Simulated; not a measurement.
**Geometry relaxation of CHBClI**

The run: geometry relaxation of CHBClI. Method and program: RKS PBE0-D4/def2-TZVP.

Figures and captions count atoms from 1; the log counts them from 0 in places.

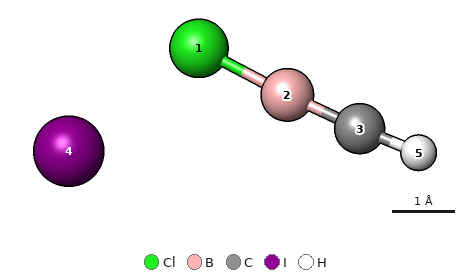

Figure 1. The input geometry (ball-and-stick view, seen at a tilt; atoms are numbered from 1 in the order of the input). Bond lengths as drawn: B–C 1.36 Å, B–Cl 1.69 Å and C–H 1.09 Å.

Input file:
```yaml
crystal:
  periodic: [false, false, false]
  atoms:
    - {symbol: Cl, position_ang: [-1.022013, -1.009067, 2.012698]}
    - {symbol: B, position_ang: [-0.514710, -0.538908, 0.466848]}
    - {symbol: C, position_ang: [-0.147543, -0.110679, -0.769810]}
    - {symbol: I, position_ang: [0.123627, -3.421834, 3.143707]}
    - {symbol: H, position_ang: [0.113135, 0.270985, -1.753663]}
basis:
  gaussian: {orbitals: def2-TZVP}
hamiltonian: {xc: pbe0, dispersion: d4}
relax: {f_tol: 0.005, max_steps: 200}
```

Command:
```bash
dft run in.yaml --threads 2 --pin off --events-out ev --progress --plain --max-ram 4352MiB
```

The program's output:
```
Functional definition: PBE0
  name "PBE0"
  cite "Adamo & Barone, J. Chem. Phys. 110, 6158 (1999) doi:10.1063/1.478522"
  cite "Perdew, Burke & Ernzerhof, Phys. Rev. Lett. 77, 3865 (1996) doi:10.1103/PhysRevLett.77.3865"
  parent pbe
  parameter a = 0.25
  parameter kappa = 0.804
  parameter beta = 0.06672455060314922
  exchange = (1 - a)*pbe_x(kappa = kappa, mu = beta*pi^2/3) + a*exact_x
  correlation = pbe_c(beta = beta)
1079 factors; their error is unknown
mean field evaluation 1: about -22326.5885 eV, gradient 7.1e1 eV
mean field evaluation 2: about -22234.8230 eV, gradient 1.5e2 eV
mean field evaluation 4: about -22342.9772 eV, gradient 1.6e1 eV
mean field evaluation 8: about -22343.7169 eV, gradient 1.2e-1 eV
mean field evaluation 16: about -22344.0388 eV, gradient 1.5e-3 eV
mean field -22344.03883806 eV, -821.1282819653 hartree, gradient 4.0e-5 eV, S^2 0.000000; 2 other end points of the search recorded, 0 dependent functions left out
the calculation of the forces begins
reference -22344.03886606 eV, -821.1282829940 hartree; 27, 27 occupied and 128, 128 virtual orbitals, 1079 factors
relax step   1: F+E_penalty+E_count = -22344.14970360 eV  Δ(F+E_penalty+E_count) = +0.000e0 eV  max|allowed force component| = 6.543e-1 eV/Å  Δτ_max = 0.0000 Å  (71 SCF iters, accepted)
these checks for a lower state are left out or cut short: starts, cluster_reference, orbital_swaps, neighbouring_geometries, increment
1079 factors; their error is unknown
mean field evaluation 32: about -22343.7542 eV, gradient 1.1e-2 eV
mean field -22344.07556573 eV, -821.1296316821 hartree, gradient 2.2e-5 eV, S^2 0.000000; 0 other end points of the search recorded, 0 dependent functions left out
the calculation of the forces begins
reference -22344.07559360 eV, -821.1296327065 hartree; 27, 27 occupied and 128, 128 virtual orbitals, 1079 factors
relax step   2: F+E_penalty+E_count = -22344.18818083 eV  Δ(F+E_penalty+E_count) = -3.848e-2 eV  max|allowed force component| = 2.882e-1 eV/Å  Δτ_max = 0.0575 Å  (44 SCF iters, accepted)
these checks for a lower state are left out or cut short: starts, cluster_reference, orbital_swaps, neighbouring_geometries, increment
1079 factors; their error is unknown
mean field -22344.08730260 eV, -821.1300630042 hartree, gradient 2.6e-5 eV, S^2 0.000000; 0 other end points of the search recorded, 0 dependent functions left out
the calculation of the forces begins
reference -22344.08733022 eV, -821.1300640191 hartree; 27, 27 occupied and 128, 128 virtual orbitals, 1079 factors
relax step   3: F+E_penalty+E_count = -22344.20324296 eV  Δ(F+E_penalty+E_count) = -1.506e-2 eV  max|allowed force component| = 2.369e-1 eV/Å  Δτ_max = 0.1118 Å  (42 SCF iters, accepted)
these checks for a lower state are left out or cut short: starts, cluster_reference, orbital_swaps, neighbouring_geometries, increment
1079 factors; their error is unknown
mean field -22344.09093333 eV, -821.1301964311 hartree, gradient 2.2e-5 eV, S^2 0.000000; 0 other end points of the search recorded, 0 dependent functions left out
the calculation of the forces begins
reference -22344.09096102 eV, -821.1301974486 hartree; 27, 27 occupied and 128, 128 virtual orbitals, 1079 factors
relax step   4: F+E_penalty+E_count = -22344.20598519 eV  Δ(F+E_penalty+E_count) = -2.742e-3 eV  max|allowed force component| = 2.947e-2 eV/Å  Δτ_max = 0.0314 Å  (41 SCF iters, accepted)
these checks for a lower state are left out or cut short: starts, cluster_reference, orbital_swaps, neighbouring_geometries, increment
1079 factors; their error is unknown
mean field -22344.09089716 eV, -821.1301951020 hartree, gradient 1.8e-5 eV, S^2 0.000000; 0 other end points of the search recorded, 0 dependent functions left out
the calculation of the forces begins
reference -22344.09092484 eV, -821.1301961191 hartree; 27, 27 occupied and 128, 128 virtual orbitals, 1079 factors
relax step   5: F+E_penalty+E_count = -22344.20609518 eV  Δ(F+E_penalty+E_count) = -1.100e-4 eV  max|allowed force component| = 9.049e-3 eV/Å  Δτ_max = 0.0052 Å  (42 SCF iters, accepted)
these checks for a lower state are left out or cut short: starts, cluster_reference, orbital_swaps, neighbouring_geometries, increment
1079 factors; their error is unknown
mean field evaluation 64: about -22344.0909 eV, gradient 1.6e-5 eV
mean field -22344.09088397 eV, -821.1301946170 hartree, gradient 1.6e-5 eV, S^2 0.000000; 0 other end points of the search recorded, 0 dependent functions left out
the calculation of the forces begins
reference -22344.09091164 eV, -821.1301956340 hartree; 27, 27 occupied and 128, 128 virtual orbitals, 1079 factors
relax step   6: F+E_penalty+E_count = -22344.20610144 eV  Δ(F+E_penalty+E_count) = -6.259e-6 eV  max|allowed force component| = 7.652e-3 eV/Å  Δτ_max = 0.0008 Å  (43 SCF iters, accepted)
these checks for a lower state are left out or cut short: starts, cluster_reference, orbital_swaps, neighbouring_geometries, increment
1079 factors; their error is unknown
mean field -22344.09087350 eV, -821.1301942324 hartree, gradient 1.9e-5 eV, S^2 0.000000; 0 other end points of the search recorded, 0 dependent functions left out
the calculation of the forces begins
reference -22344.09090118 eV, -821.1301952496 hartree; 27, 27 occupied and 128, 128 virtual orbitals, 1079 factors
relax step   7: F+E_penalty+E_count = -22344.20611075 eV  Δ(F+E_penalty+E_count) = -9.318e-6 eV  max|allowed force component| = 3.474e-3 eV/Å  Δτ_max = 0.0014 Å  (43 SCF iters, accepted)
1079 factors; their error is unknown
mean field evaluation 96: about -22344.0909 eV, gradient 3.4e-3 eV
```

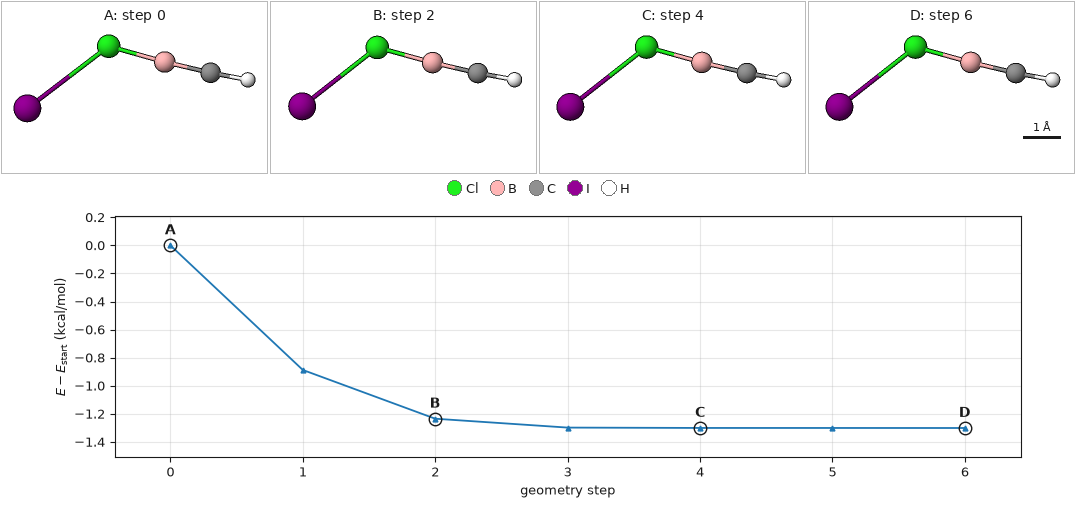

Figure 2. Frames of the relaxation (ball-and-stick view, seen at a tilt) above the curves, on which the letters mark them (the first geometry is step 0 here and step 1 in the log).

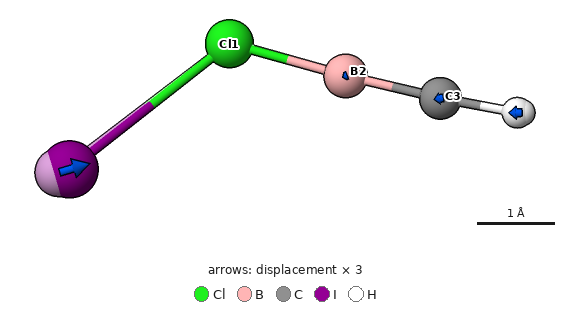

Figure 3. Start (faint) and end (solid) with the displacements as blue arrows, magnified 3 times (ball-and-stick view, seen at a tilt). The two geometries are laid on each other by the best rigid fit. The energy falls by 1.30 kcal/mol in 6 geometry steps. The largest force component goes from 0.65 to 0.0035 eV/Å. The largest move after the best rigid fit is that of I4, 0.14 Å. By element the largest moves are I 0.14 Å, H 0.06 Å, C 0.05 Å, B 0.03 Å, Cl 0.03 Å. Distances before and after: Cl1–I4 2.901 → 2.749 Å, Cl1–B2 1.694 → 1.669 Å, B2–C3 1.359 → 1.337 Å, C3–H5 1.087 → 1.069 Å. (Atoms are counted from 1 in the order of the input.)

```
mean field -22344.09087350 eV, -821.1301942324 hartree, gradient 1.6e-5 eV, S^2 0.000000; 3 other end points of the search recorded, 0 dependent functions left out
the calculation of the forces begins
reference -22344.09090118 eV, -821.1301952496 hartree; 27, 27 occupied and 128, 128 virtual orbitals, 1079 factors
Total energy: -22344.20613843 eV, -821.1344301405 hartree
Atom 0 at    -1.004878    -1.027502     2.006767 Å, force     0.000446     0.000992    -0.002206 eV/Å
Atom 1 at    -0.509424    -0.559503     0.483766 Å, force    -0.002976     0.003474     0.001232 eV/Å
Atom 2 at    -0.145990    -0.140840    -0.733271 Å, force     0.001424    -0.002669     0.000203 eV/Å
Atom 3 at     0.104651    -3.319832     3.042466 Å, force     0.001078    -0.002107     0.000854 eV/Å
Atom 4 at     0.108137     0.238174    -1.699948 Å, force     0.000029     0.000309    -0.000083 eV/Å
Dipole moment:    -0.087501     0.214896    -0.127285 e Å
```

Trajectory as extended XYZ (Å, eV, eV/Å), 7 frames, from step=1 to step=7:
```
5
Properties=species:S:1:pos:R:3:forces:R:3 step=1 energy=-22344.14970
Cl   -1.0220   -1.0091    2.0127    0.3810  -0.0267  -0.6543
B    -0.5147   -0.5389    0.4668    0.0045   0.1038  -0.1491
C    -0.1475   -0.1107   -0.7698   -0.0983  -0.1243   0.3415
I     0.1236   -3.4218    3.1437   -0.1230   0.2717  -0.1382
H     0.1131    0.2710   -1.7537   -0.1642  -0.2245   0.6001
5
Properties=species:S:1:pos:R:3:forces:R:3 step=2 energy=-22344.18818
Cl   -1.0180   -1.0083    2.0046    0.2282  -0.0939  -0.2882
B    -0.5130   -0.5445    0.4710   -0.0693  -0.0273   0.1607
C    -0.1472   -0.1243   -0.7525   -0.0211  -0.0403   0.0903
I     0.1200   -3.3843    3.1003   -0.0990   0.2128  -0.1034
H     0.1108    0.2519   -1.7237   -0.0388  -0.0513   0.1407
5
Properties=species:S:1:pos:R:3:forces:R:3 step=3 energy=-22344.20324
Cl   -0.9965   -1.0393    2.0069   -0.0899   0.0788   0.0590
B    -0.5048   -0.5680    0.4870    0.0659   0.0878  -0.2369
C    -0.1464   -0.1422   -0.7304   -0.0378  -0.0775   0.1704
I     0.0955   -3.2994    3.0319    0.0554  -0.1119   0.0485
H     0.1047    0.2393   -1.6956    0.0064   0.0228  -0.0409
5
Properties=species:S:1:pos:R:3:forces:R:3 step=4 energy=-22344.20599
Cl   -1.0059   -1.0254    2.0055    0.0156  -0.0217   0.0010
B    -0.5086   -0.5595    0.4825   -0.0164   0.0000   0.0295
C    -0.1465   -0.1392   -0.7342    0.0138   0.0010  -0.0276
I     0.1057   -3.3248    3.0473   -0.0100   0.0209  -0.0095
H     0.1077    0.2394   -1.7013   -0.0030  -0.0001   0.0067
5
Properties=species:S:1:pos:R:3:forces:R:3 step=5 energy=-22344.20610
Cl   -1.0047   -1.0274    2.0061    0.0022  -0.0055   0.0036
B    -0.5083   -0.5605    0.4833   -0.0059   0.0090  -0.0014
C    -0.1463   -0.1400   -0.7336    0.0058  -0.0077  -0.0014
I     0.1043   -3.3208    3.0443   -0.0008   0.0018  -0.0010
H     0.1075    0.2391   -1.7003   -0.0013   0.0023   0.0002
5
Properties=species:S:1:pos:R:3:forces:R:3 step=6 energy=-22344.20610
Cl   -1.0046   -1.0276    2.0063    0.0011  -0.0025   0.0015
B    -0.5085   -0.5603    0.4834   -0.0050   0.0077  -0.0010
C    -0.1462   -0.1402   -0.7335    0.0045  -0.0065  -0.0005
I     0.1043   -3.3202    3.0437    0.0003  -0.0005   0.0001
H     0.1076    0.2389   -1.7002   -0.0009   0.0018   0.0000
5
Properties=species:S:1:pos:R:3:forces:R:3 step=7 energy=-22344.20611
Cl   -1.0049   -1.0275    2.0068    0.0004   0.0010  -0.0022
B    -0.5094   -0.5595    0.4838   -0.0030   0.0035   0.0012
C    -0.1460   -0.1408   -0.7333    0.0014  -0.0027   0.0002
I     0.1047   -3.3198    3.0425    0.0011  -0.0021   0.0009
H     0.1081    0.2382   -1.6999    0.0000   0.0003  -0.0001
```

Results in brief:

```csv
quantity,value
outcome,converged
total energy,−22344.2061 eV
mean-field energy,−22344.0909 eV
dispersion energy,−0.1152 eV
SCF solution under orbital rotations,stable
largest force (length of the vector) at the end,0.005 eV/Å
dipole moment,1.27 D
hardware,"2 threads of Arm Neoverse V1, 23 GiB of memory available, shared host"
wall time,33 s (CPU time 63 s)
peak memory,0.34 GiB
```
